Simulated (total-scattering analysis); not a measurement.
# Liquid NaF: neighbours and angles

The sample is liquid NaF at 1000 K, 600 atoms in a periodic box. The method: classical molecular dynamics, Lennard-Jones and Coulomb ion parameters for SPC/E (Joung and Cheatham, J. Phys. Chem. B 112, 9020 (2008)), full charges. The density is 1.88 g/cm³. All curves are averages over 8.4 ps. How it was made: 600 atoms placed at random at 1.94 g/cm³, melted at 1800 K for 8 ps, cooled at 100 K/ps. Whether it lies above its melting point isn't tested.

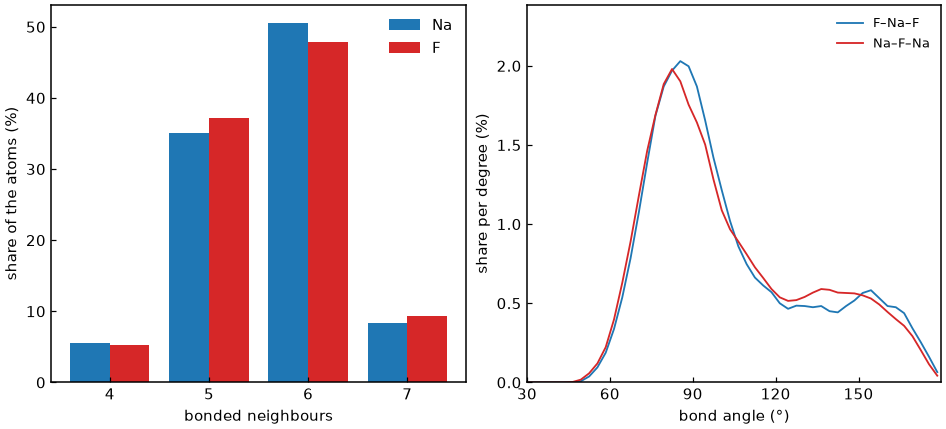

Two atoms count as bonded up to 3.54 Å for Na–F, the first minimum of their pair function; no other pairs are counted. 51 % of the Na atoms have six neighbours (5.62 on average). 48 % of the F atoms have six neighbours (5.62 on average). The F–Na–F angle is most common between 76° and 94°. The Na–F–Na angle is most often about 83°.

Values given without a source come from calculations.

Measured cost: 39 s on 1 thread of AMD EPYC 9R45 (Zen 5), shared host (LAMMPS, dynamics of 29102 steps in all, NaF, 600 atoms).
